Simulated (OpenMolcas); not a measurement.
# BN₂H₅: energy and gradient calculation (part 1 of 2)

System: BN₂H₅.
Method: BHLYP/6-311+G**, RKS (OpenMolcas 26.06).

The geometry comes from this level: PBE0-D4/def2-TZVP.

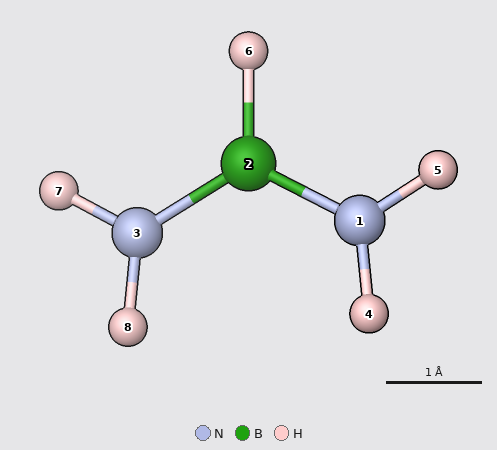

*The structure (ball-and-stick view, seen at a tilt; atoms are numbered from 1 in the order of the input).*

**The input**
```
* BH5N2 Kohn-Sham DFT
>>> EXPORT MOLCAS_PRINT=2
&GATEWAY
BasLib=$CurrDir
Coord
8
angstrom
N       -0.971000       0.516500      -0.581100
B        0.194200       0.386600       0.200500
N        0.848200      -0.845200       0.401400
H       -1.426800      -0.244500      -1.053400
H       -1.423900       1.400900      -0.713700
H        0.649700       1.368600       0.718000
H        1.676700      -0.919800       0.960900
H        0.545000      -1.720300       0.011600
Basis=6-311pGss
Group=NoSym
&SEWARD
GridInput
Grid=UltraFine
End of Grid
&SCF
KSDFT=HYB_GGA_XC_BHANDHLYP
Thresholds=1e-10 1e-07 1e-07 1e-05
PrOrbitals=1 2
&ALASKA
```

Run on 1 thread of Arm Neoverse V1, 24 GiB of memory available, shared host.

Run as:
```bash
export MOLCAS_MEM=1860
pymolcas mol.inp > mol.log
```

**The program's output**
```
--- Start Module: gateway ---

                                              &GATEWAY

                       available to each process: 1.9 GB of memory, 1 thread

 Basis Set     1 Label: N.6-311PGSS
 Basis set is read from library:.
 basistype.tbl is not found

 Basis Set     2 Label: B.6-311PGSS
 Basis set is read from library:.
 basistype.tbl is not found

 Basis Set     3 Label: N.6-311PGSS
 Basis set is read from library:.
 basistype.tbl is not found

 Basis Set     4 Label: H.6-311PGSS
 Basis set is read from library:.
 basistype.tbl is not found

++    Symmetry information:
      ---------------------

                    Character Table for C1

                             E
                    a        1  x, y, xy, Rz, z, xz, Ry, yz, Rx, I
--

++    Basis set information:
      ----------------------

      Basis set label: N.6-311PGSS.........

      Electronic valence basis set:
      ------------------
      Associated Effective Charge   7.000000 au
      Associated Actual Charge      7.000000 au
      Nuclear Model: Point charge

      Shell  nPrim  nBasis  Cartesian Spherical Contaminant
         s      12       5        X
         p       6       4        X
         d       1       1                 X

      Basis set label: B.6-311PGSS.........

      Electronic valence basis set:
      ------------------
      Associated Effective Charge   5.000000 au
      Associated Actual Charge      5.000000 au
      Nuclear Model: Point charge

      Shell  nPrim  nBasis  Cartesian Spherical Contaminant
         s      12       5        X
         p       6       4        X
         d       1       1                 X

      Basis set label: N.6-311PGSS.........

      Electronic valence basis set:
      ------------------
      Associated Effective Charge   7.000000 au
      Associated Actual Charge      7.000000 au
      Nuclear Model: Point charge

      Shell  nPrim  nBasis  Cartesian Spherical Contaminant
         s      12       5        X
         p       6       4        X
         d       1       1                 X

      Basis set label: H.6-311PGSS.........

      Electronic valence basis set:
      ------------------
      Associated Effective Charge   1.000000 au
      Associated Actual Charge      1.000000 au
      Nuclear Model: Point charge

      Shell  nPrim  nBasis  Cartesian Spherical Contaminant
         s       5       3        X
         p       1       1        X
--

++    Molecular structure info:
      -------------------------

                    ************************************************
                    **** Cartesian Coordinates / bohr, angstrom ****
                    ************************************************

     Center  Label                x              y              z                     x              y              z
        1      N1              -1.834924       0.976044      -1.098120             -0.971000       0.516500      -0.581100
        2      B2               0.366985       0.730568       0.378890              0.194200       0.386600       0.200500
        3      N3               1.602866      -1.597197       0.758536              0.848200      -0.845200       0.401400
        4      H4              -2.696261      -0.462038      -1.990638             -1.426800      -0.244500      -1.053400
        5      H5              -2.690781       2.647317      -1.348698             -1.423900       1.400900      -0.713700
        6      H6               1.227755       2.586279       1.356823              0.649700       1.368600       0.718000
        7      H7               3.168504      -1.738170       1.815838              1.676700      -0.919800       0.960900
        8      H8               1.029901      -3.250896       0.021921              0.545000      -1.720300       0.011600

                    ***************************************
                    *    InterNuclear Distances / bohr    *
                    ***************************************

               1 N1            2 B2            3 N3            4 H4            5 H5            6 H6
    1 N1       0.000000
    2 B2       2.662747        0.000000
    3 N3       4.678369        2.662709        0.000000
    4 H4       1.899097        4.052215        5.227718        0.000000
    5 H5       1.894317        4.001052        6.394664        3.174934        0.000000
    6 H6       4.242595        2.267365        4.242655        5.991297        4.762194        0.000000
    7 H7       6.394716        4.000999        1.894461        7.107266        7.973582        4.762149
    8 H8       5.227689        4.052029        1.898845        5.070740        7.107108        5.991137

               7 H7            8 H8
    7 H7       0.000000
    8 H8       3.174917        0.000000

                    *******************************************
                    *    InterNuclear Distances / angstrom    *
                    *******************************************

               1 N1            2 B2            3 N3            4 H4            5 H5            6 H6
    1 N1       0.000000
    2 B2       1.409065        0.000000
    3 N3       2.475686        1.409045        0.000000
    4 H4       1.004959        2.144340        2.766389        0.000000
    5 H5       1.002429        2.117266        3.383911        1.680103        0.000000
    6 H6       2.245084        1.199838        2.245117        3.170458        2.520045        0.000000
    7 H7       3.383938        2.117238        1.002506        3.761003        4.219438        2.520021
    8 H8       2.766374        2.144241        1.004826        2.683320        3.760920        3.170373

               7 H7            8 H8
    7 H7       0.000000
    8 H8       1.680094        0.000000

                    **************************************
                    *    Valence Bond Angles / degree    *
                    **************************************
                          Atom centers                 Phi
                      2 B2       1 N1       4 H4       124.47
                      2 B2       1 N1       5 H5       121.89
                      4 H4       1 N1       5 H5       113.64
                      1 N1       2 B2       3 N3       122.92
                      1 N1       2 B2       6 H6       118.54
                      3 N3       2 B2       6 H6       118.54
                      2 B2       3 N3       7 H7       121.88
                      2 B2       3 N3       8 H8       124.47
                      7 H7       3 N3       8 H8       113.64

           ***************************************************************
           *              Valence Dihedral Angles / degree               *
           ***************************************************************
                    Atom centers                       Phi1     Phi2     Theta
           4 H4       1 N1       2 B2       6 H6        124.47   118.54  -180.00
           5 H5       1 N1       2 B2       6 H6        121.89   118.54    -0.00
           3 N3       2 B2       1 N1       4 H4        122.92   124.47     0.00
           3 N3       2 B2       1 N1       5 H5        122.92   121.89   180.00
           1 N1       2 B2       3 N3       7 H7        122.92   121.88  -179.99
           1 N1       2 B2       3 N3       8 H8        122.92   124.47    -0.00
           6 H6       2 B2       3 N3       7 H7        118.54   121.88     0.00
           6 H6       2 B2       3 N3       8 H8        118.54   124.47   179.99
--

            Nuclear Potential Energy             68.85259480 au

--- Stop Module: gateway /rc=_RC_ALL_IS_WELL_ ---

--- Start Module: seward ---

                                              &SEWARD

                       available to each process: 1.9 GB of memory, 1 thread

               SEWARD will generate:
                  Multipole Moment integrals up to order  2
                  Kinetic Energy integrals
                  Nuclear Attraction integrals (point charge)
                  One-Electron Hamiltonian integrals
                  Velocity integrals
                  Orbital angular momentum around (  0.0188  -0.0198  -0.0166 )
                  Velocity quadrupole around (  0.0188  -0.0198  -0.0166 )
                  Two-Electron Repulsion integrals

                   Integrals are discarded if absolute value <: 1.00E-14
                   Integral cutoff threshold is set to       <: 1.00E-16

            Nuclear Potential Energy             68.85259480 au

      Basis set specifications :
      Symmetry species         a
      Basis functions           96

--- Stop Module: seward /rc=_RC_ALL_IS_WELL_ ---
--- Module seward spent 3 seconds ---

--- Start Module: scf ---

                                                &SCF

                       available to each process: 1.9 GB of memory, 1 thread

 ###############################################################################
 ###     Minimized-density-differences option turned off!                    ###
 ###############################################################################
++    Input section:
      --------------

      Header of the integral files:

      Cartesian coordinates in angstrom:
      -----------------------------------------------------
      No.  Label        X            Y            Z
      -----------------------------------------------------
       1   N1        -0.97100000   0.51650000  -0.58110000
       2   B2         0.19420000   0.38660000   0.20050000
       3   N3         0.84820000  -0.84520000   0.40140000
       4   H4        -1.42680000  -0.24450000  -1.05340000
       5   H5        -1.42390000   1.40090000  -0.71370000
       6   H6         0.64970000   1.36860000   0.71800000
       7   H7         1.67670000  -0.91980000   0.96090000
       8   H8         0.54500000  -1.72030000   0.01160000
      -----------------------------------------------------
      Nuclear repulsion energy =   68.85259480
--

++    Orbital specifications:
      -----------------------

      Symmetry species               1
                                     a
      Frozen orbitals                0
      Occupied orbitals             12
      Secondary orbitals            84
      Deleted orbitals               0
      Total number of orbitals      96
      Number of basis functions     96
--

      Molecular charge                           0.000

      Numerical integration parameters
      --------------------------------
      Radial quadrature type:                         MHL
      Size of radial grid:                            99
      Lebedev angular grid:                           41
      Angular grid pruned with the crowding factor:  1.00E+10
                                 and fading factor:  1.00E+01
      Screening threshold for integral computation:   1.00E-11
      Radial quadrature accuracy:                     1.00E-25
      Maximum batch size:                             128
      AO values are stored on disk
      The same grid will be used for all iterations.

      DFT functional specifications
      -----------------------------
      Using Libxc version: 6.2.2
      Please cite the following reference:
      S. Lehtola, C. Steigemann, M. J.T. Oliveira, and M. A.L. Marques.,  SoftwareX 7, 1–5 (2018) doi:10.1016/j.softx.2017.11.002

      * BHandHLYP
        - Defined through Gaussian implementation. doi:

++    Optimization specifications:
      ----------------------------

      SCF Algorithm: Conventional
      D(i)-D(i-1) density differences are used
      Number of density matrices in core                 5
      Maximum number of NDDO SCF iterations            400
      Maximum number of HF SCF iterations              400
      Threshold for SCF energy change             1.00E-10
      Threshold for density matrix                1.00E-07
      Threshold for Fock matrix                   1.00E-07
      Threshold for linear dependence             1.00E-09
      Threshold at which DIIS is turned on        1.50E-01
      Maximum depth in the DIIS procedure                5
      Maximum depth in the BFGS Hessian update          30
      Threshold at which QNR/C2DIIS is turned on  7.50E-02
      Threshold for Norm(delta) (QNR/C2DIIS)      1.00E-05
      All orbitals punched on: SCFORB
--

      Input vectors read from INPORB
      Orbital file label: *Guess orbitals

++ Convergence information
                                   [...]      iterations: Energy and convergence statistics

Iter     Tot. [...]      One-elec.       Two-elec.     Energy      Max Dij or  Max Fij      DNorm      TNorm      AccCon     Time
         Energy          Energy          Energy        Change      Delta Norm                                                in Sec.
   1  -137.058837270  -330.707546595   124.796114525   0.00E+00    1.84E-01*   1.30E-01*    3.87E+00   1.18E+02   None         3.
   2  -137.384156216  -331.392500774   125.155749759  -3.25E-01*   1.51E-01*   3.58E-02*    1.29E+00   1.18E+02   EDIIS        2.
   3  -137.397097575  -332.361086322   126.111393948  -1.29E-02*   5.13E-02*   2.15E-02*    4.62E-01   1.19E+02   EDIIS        2.
   4  -137.410795684  -331.297853911   125.034463428  -1.37E-02*   6.10E-03*   5.76E-03*    1.59E-01   1.18E+02   c2DIIS       2.
   5  -137.412786586  -331.792011450   125.526630064  -1.99E-03*   9.47E-03*   2.69E-03*    5.13E-02   1.18E+02   QNRc2DIIS    2.
   6  -137.412814981  -331.607491283   125.342081504  -2.84E-05*   4.05E-03*   2.06E-03*    3.13E-02   1.18E+02   QNRc2DIIS    2.
   7  -137.412870091  -331.695793882   125.430328991  -5.51E-05*   6.46E-04*   1.96E-04*    1.31E-02   1.18E+02   QNRc2DIIS    2.
   8  -137.412870742  -331.693259926   125.427794384  -6.51E-07*   2.28E-04*   9.39E-05*    2.15E-03   1.18E+02   QNRc2DIIS    2.
   9  -137.412870857  -331.693238762   125.427773105  -1.15E-07*   7.08E-06    1.83E-06*    7.77E-04   1.18E+02   QNRc2DIIS    2.
  10  -137.412870857  -331.693239377   125.427773721  -9.77E-11    1.52E-06    4.97E-07*    2.90E-05   1.18E+02   QNRc2DIIS    2.
  11  -137.412870857  -331.693241323   125.427775666  -2.33E-12    5.05E-07    1.10E-07*    7.23E-06   1.18E+02   QNRc2DIIS    2.
  12  -137.412870857  -331.693240953   125.427775297  -9.38E-13    1.87E-07    9.20E-08     1.69E-06   1.18E+02   QNRc2DIIS    2.

       Convergence after  12 Iterations
--

 *****************************************************************************************************************************
 *                                             SCF/KS-DFT Program, Final results                                             *
 *                                                       Final Results                                                       *
 *****************************************************************************************************************************

::    Total KS-DFT energy                            -137.4128708572
      One-electron energy                            -331.6932409533
      Two-electron energy                             125.4277752966
      Nuclear repulsion energy                         68.8525947995
      Kinetic energy (interpolated)                   136.8677061090
      Virial theorem                                    1.0039831511
      Total spin, S(S+1)                                0.0000000000
      Total spin, S                                     0.0000000000
      Max non-diagonal density matrix element           0.0000001556
      Max non-diagonal Fock matrix element              0.0000000457

      All orbitals with orbital energies smaller than  E(LUMO)+0.5 are printed
```

Time and hardware: the OpenMolcas run behind this (8 atoms in its input) needed 39 s (wall time) on one thread of Arm Neoverse V1. The machine was shared with other jobs, which can slow a run.
